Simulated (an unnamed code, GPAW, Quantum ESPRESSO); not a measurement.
# Bands by layer and vacuum level of bilayer T-MgBr2, part 4 of 7

How far below the vacuum do the levels of bilayer T-MgBr2 lie, and where along the normal do they sit?

unnamed code, Quantum ESPRESSO 7.5 and GPAW 26.7.0; DFT, PBEsol, plane-wave PAW, default files, scalar-relativistic (the session's first sound run).

So far, gap on the k-mesh (eV): step 3 (relaxation) 4.64; step 4 (bands by layer) 4.64.

### Step 7. Projected DOS and spectra

Level of this step: DFT, PBEsol, plane waves, ultrasoft GBRV pseudopotentials, scalar-relativistic (Quantum ESPRESSO).

projwfc.x splits the states by atom and shell, which the spectra need, since each shell has its own cross section.

projwfc.in reads:

```
&projwfc
  prefix = 'pes'
  outdir = './tmp'
  filpdos = 'pes'
  ngauss = 0
  degauss = 0.00882
  DeltaE = 0.05
  Emin = -30.0
  Emax = 12.0
/
```

Command:

```console
$ OMP_NUM_THREADS=1 mpirun -n 8 projwfc.x -in projwfc.in > projwfc.out
```

Log:

```text
[banner, memory and clock lines left out]
Program PROJWFC v.7.5 starts

          URL

     ./tmp/pes.save/

     IMPORTANT: XC functional enforced from input :
     Exchange-correlation= PBESOL
                           (   1   4  10   8   0   0   0)
     Any further DFT definition will be discarded
     Please, verify this is what you really want

     negative rho (up, down):  9.820E-05 0.000E+00

     Gaussian broadening (read from input): ngauss,degauss=   0    0.008820

     Calling projwave ....
     one sub-group per band group will be used

     linear algebra parallelized on   4 procs

  Problem Sizes
  natomwfc =           26
  nx       =           13
  nbnd     =           34
  nkstot   =           19
  npwx     =         1153
  nkb      =          110

     Atomic states used for projection
     (read from pseudopotential files):

     state #   1: atom   1 (Br ), wfc  1 (l=0 m= 1)
     state #   2: atom   1 (Br ), wfc  2 (l=1 m= 1)
     state #   3: atom   1 (Br ), wfc  2 (l=1 m= 2)
     state #   4: atom   1 (Br ), wfc  2 (l=1 m= 3)
     state #   5: atom   2 (Mg ), wfc  1 (l=0 m= 1)
     state #   6: atom   2 (Mg ), wfc  2 (l=1 m= 1)
     state #   7: atom   2 (Mg ), wfc  2 (l=1 m= 2)
     state #   8: atom   2 (Mg ), wfc  2 (l=1 m= 3)
     state #   9: atom   2 (Mg ), wfc  3 (l=0 m= 1)
     state #  10: atom   3 (Br ), wfc  1 (l=0 m= 1)
     state #  11: atom   3 (Br ), wfc  2 (l=1 m= 1)
     state #  12: atom   3 (Br ), wfc  2 (l=1 m= 2)
     state #  13: atom   3 (Br ), wfc  2 (l=1 m= 3)
     state #  14: atom   4 (Br ), wfc  1 (l=0 m= 1)
     state #  15: atom   4 (Br ), wfc  2 (l=1 m= 1)
     state #  16: atom   4 (Br ), wfc  2 (l=1 m= 2)
     state #  17: atom   4 (Br ), wfc  2 (l=1 m= 3)
     state #  18: atom   5 (Mg ), wfc  1 (l=0 m= 1)
     state #  19: atom   5 (Mg ), wfc  2 (l=1 m= 1)
     state #  20: atom   5 (Mg ), wfc  2 (l=1 m= 2)
     state #  21: atom   5 (Mg ), wfc  2 (l=1 m= 3)
     state #  22: atom   5 (Mg ), wfc  3 (l=0 m= 1)
     state #  23: atom   6 (Br ), wfc  1 (l=0 m= 1)
     state #  24: atom   6 (Br ), wfc  2 (l=1 m= 1)
     state #  25: atom   6 (Br ), wfc  2 (l=1 m= 2)
     state #  26: atom   6 (Br ), wfc  2 (l=1 m= 3)

 k =   0.0000000000  0.0000000000  0.0000000000
==== e(   1) =   -76.05142 eV ====
     psi = 0.498*[#   5]+0.498*[#  18]
    |psi|^2 = 1.000
==== e(   2) =   -76.05142 eV ====
     psi = 0.498*[#   5]+0.498*[#  18]
    |psi|^2 = 1.000
==== e(   3) =   -43.00947 eV ====
     psi = 0.500*[#   6]+0.500*[#  19]
    |psi|^2 = 1.000
==== e(   4) =   -43.00947 eV ====
     psi = 0.500*[#   6]+0.500*[#  19]
    |psi|^2 = 1.000
==== e(   5) =   -43.00742 eV ====
     psi = 0.250*[#   7]+0.250*[#   8]+0.250*[#  20]+0.250*[#  21]
    |psi|^2 = 1.000
==== e(   6) =   -43.00742 eV ====
     psi = 0.250*[#   7]+0.250*[#   8]+0.250*[#  20]+0.250*[#  21]
    |psi|^2 = 1.000
==== e(   7) =   -43.00742 eV ====
     psi = 0.250*[#   7]+0.250*[#   8]+0.250*[#  20]+0.250*[#  21]
    |psi|^2 = 1.000
==== e(   8) =   -43.00742 eV ====
     psi = 0.250*[#   7]+0.250*[#   8]+0.250*[#  20]+0.250*[#  21]
    |psi|^2 = 1.000
==== e(   9) =   -16.05270 eV ====
     psi = 0.258*[#  10]+0.258*[#  14]+0.127*[#   1]+0.127*[#  23]+0.113*[#   9]
          +0.113*[#  22]+0.001*[#   2]+0.001*[#  24]
    |psi|^2 = 1.000
==== e(  10) =   -15.93402 eV ====
     psi = 0.219*[#   1]+0.219*[#  23]+0.167*[#  10]+0.167*[#  14]+0.109*[#   9]
          +0.109*[#  22]+0.002*[#  11]+0.002*[#  15]
    |psi|^2 = 1.000
==== e(  11) =   -15.49359 eV ====
     psi = 0.315*[#   1]+0.315*[#  23]+0.180*[#  10]+0.180*[#  14]+0.002*[#   9]
          +0.002*[#  22]+0.002*[#  11]+0.002*[#  15]
    |psi|^2 = 0.997
==== e(  12) =   -15.37190 eV ====
     psi = 0.276*[#  10]+0.276*[#  14]+0.222*[#   1]+0.222*[#  23]
    |psi|^2 = 0.997
==== e(  13) =    -5.53219 eV ====
     psi = 0.277*[#  11]+0.277*[#  15]+0.145*[#   2]+0.145*[#  24]+0.050*[#   9]
          +0.050*[#  22]+0.015*[#   1]+0.015*[#  23]+0.009*[#  10]+0.009*[#  14]
          +0.001*[#   5]+0.001*[#  18]
    |psi|^2 = 0.994
==== e(  14) =    -5.01114 eV ====
     psi = 0.249*[#   2]+0.249*[#  24]+0.140*[#  11]+0.140*[#  15]+0.067*[#   9]
          +0.067*[#  22]+0.022*[#  10]+0.022*[#  14]+0.016*[#   1]+0.016*[#  23]
          +0.001*[#   5]+0.001*[#  18]
    |psi|^2 = 0.992
==== e(  15) =    -3.17148 eV ====
     psi = 0.300*[#   2]+0.300*[#  24]+0.191*[#  11]+0.191*[#  15]+0.004*[#   9]
          +0.004*[#  22]+0.003*[#  10]+0.003*[#  14]
    |psi|^2 = 0.997
==== e(  16) =    -2.68061 eV ====
     psi = 0.166*[#  12]+0.166*[#  13]+0.166*[#  16]+0.166*[#  17]+0.081*[#   3]
          +0.081*[#   4]+0.081*[#  25]+0.081*[#  26]
    |psi|^2 = 0.988
[...]
psi = 0.166*[#  12]+0.166*[#  13]+0.166*[#  16]+0.166*[#  17]+0.081*[#   3]
          +0.081*[#   4]+0.081*[#  25]+0.081*[#  26]
[...]
psi = 0.129*[#   3]+0.129*[#   4]+0.129*[#  25]+0.129*[#  26]+0.118*[#  12]
          +0.118*[#  13]+0.118*[#  16]+0.118*[#  17]
[...]
psi = 0.129*[#   3]+0.129*[#   4]+0.129*[#  25]+0.129*[#  26]+0.118*[#  12]
          +0.118*[#  13]+0.118*[#  16]+0.118*[#  17]
[...]
psi = 0.280*[#  11]+0.280*[#  15]+0.210*[#   2]+0.210*[#  24]+0.005*[#   9]
          +0.005*[#  22]+0.002*[#  10]+0.002*[#  14]+0.001*[#   1]+0.001*[#  23]

[...]
psi = 0.166*[#   3]+0.166*[#   4]+0.166*[#  25]+0.166*[#  26]+0.082*[#  12]
          +0.082*[#  13]+0.082*[#  16]+0.082*[#  17]
[...]
psi = 0.166*[#   3]+0.166*[#   4]+0.166*[#  25]+0.166*[#  26]+0.082*[#  12]
          +0.082*[#  13]+0.082*[#  16]+0.082*[#  17]
[...]
psi = 0.129*[#  12]+0.129*[#  13]+0.129*[#  16]+0.129*[#  17]+0.118*[#   3]
          +0.118*[#   4]+0.118*[#  25]+0.118*[#  26]
[...]
psi = 0.129*[#  12]+0.129*[#  13]+0.129*[#  16]+0.129*[#  17]+0.118*[#   3]
          +0.118*[#   4]+0.118*[#  25]+0.118*[#  26]
[...]
psi = 0.314*[#   9]+0.314*[#  22]+0.047*[#  10]+0.047*[#  14]+0.046*[#   2]
          +0.046*[#  24]+0.039*[#   1]+0.039*[#  23]+0.025*[#  11]+0.025*[#  15]

[...]
+0.037*[#  23]+0.030*[#   2]+0.030*[#  24]+0.026*[#  10]+0.026*[#  14]

[...]
+0.003*[#  15]
[...]
psi = 0.004*[#   9]+0.004*[#  22]
[...]
+0.001*[#  11]+0.001*[#  14]+0.001*[#  15]
[...]
psi = 0.002*[#   9]+0.002*[#  22]
[...]
+0.001*[#  17]+0.001*[#  25]+0.001*[#  26]
[...]
+0.001*[#  17]+0.001*[#  25]+0.001*[#  26]
[...]
+0.001*[#  23]
[...]
+0.021*[#  11]+0.021*[#  15]+0.001*[#   9]+0.001*[#  22]
[...]
+0.004*[#  25]+0.004*[#  26]
[...]
+0.001*[#  15]
[...]
+0.001*[#  26]
[...]
k =   0.0000000000  0.3849001795  0.0000000000
[...]
+0.042*[#   2]+0.042*[#  24]+0.001*[#   1]+0.001*[#  23]
[...]
+0.032*[#  16]+0.032*[#  17]+0.001*[#   9]+0.001*[#  22]
[...]
+0.030*[#  25]+0.030*[#  26]
[...]
+0.004*[#  25]+0.004*[#  26]+0.001*[#   9]+0.001*[#  22]
[...]
+0.001*[#  12]+0.001*[#  13]+0.001*[#  16]+0.001*[#  17]
[...]
+0.002*[#  15]+0.002*[#  16]+0.002*[#  17]+0.002*[#  24]
[...]
k =   0.0000000000  0.4811252244  0.0000000000
[...]
+0.016*[#  16]+0.016*[#  17]+0.002*[#   9]+0.002*[#  22]
[...]
+0.017*[#  25]+0.017*[#  26]+0.001*[#  10]+0.001*[#  14]
[...]
+0.004*[#  25]+0.004*[#  26]
[...]
+0.002*[#  16]+0.002*[#  17]+0.001*[#   2]+0.001*[#  24]
[...]
+0.004*[#  16]+0.004*[#  17]+0.004*[#  25]+0.004*[#  26]
[...]
k =   0.0000000000 -0.5773502693  0.0000000000
[...]
+0.012*[#  25]+0.012*[#  26]+0.001*[#  10]+0.001*[#  14]
[...]
+0.001*[#  10]+0.001*[#  14]
[...]
+0.004*[#  25]+0.004*[#  26]
[...]
+0.003*[#  16]+0.003*[#  17]
[...]
+0.002*[#  16]+0.002*[#  17]
[...]
k =   0.0833333333  0.1443375673  0.0000000000
[...]
+0.066*[#  16]+0.066*[#  17]
[...]
+0.010*[#  11]+0.010*[#  15]
[...]
+0.020*[#  11]+0.020*[#  15]+0.003*[#   9]+0.003*[#  22]
[...]
+0.001*[#   2]+0.001*[#  10]+0.001*[#  14]+0.001*[#  24]
[...]
k =   0.0833333333  0.2405626122  0.0000000000
[...]
k =   0.0833333333  0.3367876571  0.0000000000
[...]
k =   0.0833333333  0.4330127019  0.0000000000
[...]
k =   0.0833333333  0.5292377468  0.0000000000
[...]
k =   0.1666666667  0.2886751346  0.0000000000
[...]
k =   0.1666666667  0.3849001795  0.0000000000
[...]
psi = 0.498*[#   5]+0.498*[#  18]
[...]
+0.006*[#  23]+0.006*[#  10]+0.006*[#  14]
[...]
+0.001*[#  12]+0.001*[#  13]+0.001*[#  16]+0.001*[#  17]
[...]
+0.001*[#   4]+0.001*[#  25]+0.001*[#  26]
[...]
psi = 0.001*[#   9]+0.001*[#  22]
[...]
psi = 0.002*[#  12]+0.002*[#  13]+0.002*[#  16]+0.002*[#  17]
[...]
k =   0.1666666667  0.4811252244  0.0000000000
[...]
psi = 0.498*[#   5]+0.498*[#  18]
[...]
psi = 0.498*[#   5]+0.498*[#  18]
[...]
psi = 0.249*[#   7]+0.249*[#   8]+0.249*[#  20]+0.249*[#  21]
[...]
psi = 0.249*[#   7]+0.249*[#   8]+0.249*[#  20]+0.249*[#  21]
[...]
+0.004*[#  23]+0.003*[#  10]+0.003*[#  14]
[...]
+0.005*[#  14]+0.004*[#   1]+0.004*[#  23]
[...]
+0.001*[#  10]+0.001*[#  14]+0.001*[#  23]
[...]
+0.069*[#   2]+0.069*[#  24]+0.009*[#   9]+0.009*[#  22]
[...]
+0.031*[#  11]+0.031*[#  15]+0.009*[#   9]+0.009*[#  22]
[...]
+0.042*[#  11]+0.042*[#  15]+0.002*[#   9]+0.002*[#  22]
[...]
+0.003*[#  11]+0.003*[#  15]+0.001*[#   9]+0.001*[#  22]
[...]
+0.016*[#  25]+0.016*[#  26]
[...]
+0.002*[#   3]+0.002*[#   4]+0.002*[#  25]+0.002*[#  26]
[...]
+0.001*[#  26]
[...]
+0.001*[#  15]+0.001*[#  25]+0.001*[#  26]
[...]
k =   0.1666666667  0.5773502693  0.0000000000
[...]
psi = 0.498*[#   5]+0.498*[#  18]
[...]
psi = 0.498*[#   5]+0.498*[#  18]
[...]
psi = 0.249*[#   7]+0.249*[#   8]+0.249*[#  20]+0.249*[#  21]
[...]
psi = 0.249*[#   7]+0.249*[#   8]+0.249*[#  20]+0.249*[#  21]
[...]
psi = 0.499*[#   6]+0.499*[#  19]
[...]
psi = 0.499*[#   6]+0.499*[#  19]
[...]
psi = 0.250*[#   7]+0.250*[#   8]+0.250*[#  20]+0.250*[#  21]
[...]
psi = 0.250*[#   7]+0.250*[#   8]+0.250*[#  20]+0.250*[#  21]
[...]
psi = 0.389*[#  10]+0.389*[#  14]+0.106*[#   1]+0.106*[#  23]
[...]
+0.002*[#  15]+0.001*[#   2]+0.001*[#  24]
[...]
+0.006*[#  22]
[...]
+0.007*[#  22]
[...]
+0.001*[#  23]+0.001*[#  10]+0.001*[#  14]
[...]
+0.002*[#  14]
[...]
+0.002*[#  14]
[...]
+0.001*[#  23]
[...]
+0.019*[#   9]+0.019*[#  22]+0.003*[#   2]+0.003*[#  24]
[...]
+0.007*[#   9]+0.007*[#  22]+0.003*[#  11]+0.003*[#  15]
[...]
+0.033*[#  25]+0.033*[#  26]
[...]
+0.034*[#   2]+0.034*[#  24]
[...]
+0.013*[#   2]+0.013*[#  24]
[...]
+0.003*[#  25]+0.003*[#  26]
[...]
+0.002*[#   9]+0.002*[#  22]
[...]
+0.010*[#  25]+0.010*[#  26]
[...]
==== e(  26) =     3.82645 eV ====
     psi = 0.299*[#   9]+0.299*[#  22]+0.025*[#   3]+0.025*[#   4]+0.025*[#  12]
          +0.025*[#  13]+0.025*[#  16]+0.025*[#  17]+0.025*[#  25]+0.025*[#  26]
          +0.003*[#  11]+0.003*[#  15]+0.002*[#  10]+0.002*[#  14]+0.002*[#   2]
          +0.002*[#  24]+0.002*[#   1]+0.002*[#  23]+0.001*[#   5]+0.001*[#  18]

    |psi|^2 = 0.820
==== e(  27) =     4.98550 eV ====
     psi = 0.010*[#   9]+0.010*[#  22]+0.006*[#   2]+0.006*[#  24]+0.002*[#  12]
          +0.002*[#  13]+0.002*[#  16]+0.002*[#  17]+0.002*[#  11]+0.002*[#  15]

    |psi|^2 = 0.048
==== e(  28) =     5.31035 eV ====
     psi = 0.010*[#   9]+0.010*[#  22]+0.004*[#  11]+0.004*[#  15]+0.004*[#   3]
          +0.004*[#   4]+0.004*[#  25]+0.004*[#  26]+0.001*[#   2]+0.001*[#  24]

    |psi|^2 = 0.047
==== e(  29) =     5.44088 eV ====
     psi = 0.004*[#  11]+0.004*[#  15]+0.001*[#   3]+0.001*[#   4]+0.001*[#  25]
          +0.001*[#  26]
    |psi|^2 = 0.015
==== e(  30) =     5.72340 eV ====
     psi = 0.006*[#   2]+0.006*[#  24]+0.003*[#  12]+0.003*[#  13]+0.003*[#  16]
          +0.003*[#  17]
    |psi|^2 = 0.026
==== e(  31) =     6.40004 eV ====
     psi = 0.002*[#   9]+0.002*[#  22]+0.002*[#   3]+0.002*[#   4]+0.002*[#  25]
          +0.002*[#  26]+0.001*[#  11]+0.001*[#  12]+0.001*[#  13]+0.001*[#  15]
          +0.001*[#  16]+0.001*[#  17]
    |psi|^2 = 0.021
==== e(  32) =     6.65097 eV ====
     psi = 0.002*[#   9]+0.002*[#  22]+0.002*[#   3]+0.002*[#   4]+0.002*[#  25]
          +0.002*[#  26]+0.001*[#  12]+0.001*[#  13]+0.001*[#  16]+0.001*[#  17]

    |psi|^2 = 0.018
==== e(  33) =     6.81896 eV ====
     psi = 0.002*[#   3]+0.002*[#   4]+0.002*[#  12]+0.002*[#  13]+0.002*[#  16]
          +0.002*[#  17]+0.002*[#  25]+0.002*[#  26]+0.001*[#   2]+0.001*[#  24]

    |psi|^2 = 0.020
==== e(  34) =     7
```

Numbers from this step:

- gap from the DOS mesh: 4.644 eV
- share of occupied states in no projected shell: 0.0121 of the occupied states in the window

This run's widths, added to any smearing of the DOS itself: Gaussian 0.15 eV, Lorentzian 0.1 eV plus 0.05 an eV of depth. Intensity against binding energy, zero at the valence-band maximum; values in % of the maximum within 13 eV:

| binding energy (eV) | 21.2 eV | 60 eV | 150 eV | 1486.7 eV | 5414.7 eV |
| --- | --- | --- | --- | --- | --- |
| 0 | 29.9 | 18.0 | 26.2 | 30.0 | 18.6 |
| 2 | 28.0 | 18.4 | 25.5 | 28.4 | 17.7 |
| 4 | 2.53 | 2.43 | 2.87 | 2.85 | 1.97 |
| 6 | 0.329 | 0.610 | 0.679 | 0.585 | 0.573 |
| 8 | 0.137 | 0.788 | 0.817 | 0.608 | 0.774 |
| 10 | 0.0758 | 1.90 | 1.92 | 1.33 | 1.89 |
| 12 | - | 14.1 | 14.1 | 9.62 | 14.1 |
| 14 | - | 23.9 | 23.8 | 16.2 | 23.6 |

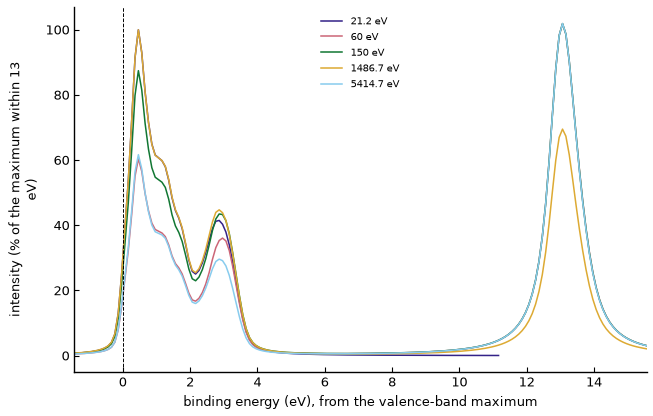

Intensity, plotted against binding energy.

Spectra as before, but with a recipe of its own (widths, and in some runs the light), which changes peak heights and what is resolved: Gaussian 0.15 eV, Lorentzian 0.1 eV plus 0.05 times the binding energy, linear light, analyser at 0°, emission 0° from the normal, Fermi edge at 300 K; some photon energies differ too.

(Part 4 of 7 ends here.)

[Logs are printed without paths, hosts, clocks, repeated set-up lines and the standing remarks that a program may print on its own settings, such as how far it seeks lower states.]

[Hosts, paths, dates, database ids (printed as entryN), source tags and the programs' standing remarks are cut or masked in the printed files.]

[Maps of the electrostatic potential energy from the unnamed code leave out the sawtooth potential of an applied field or a dipole correction, so their vacuum need not be flat; work functions include it.]
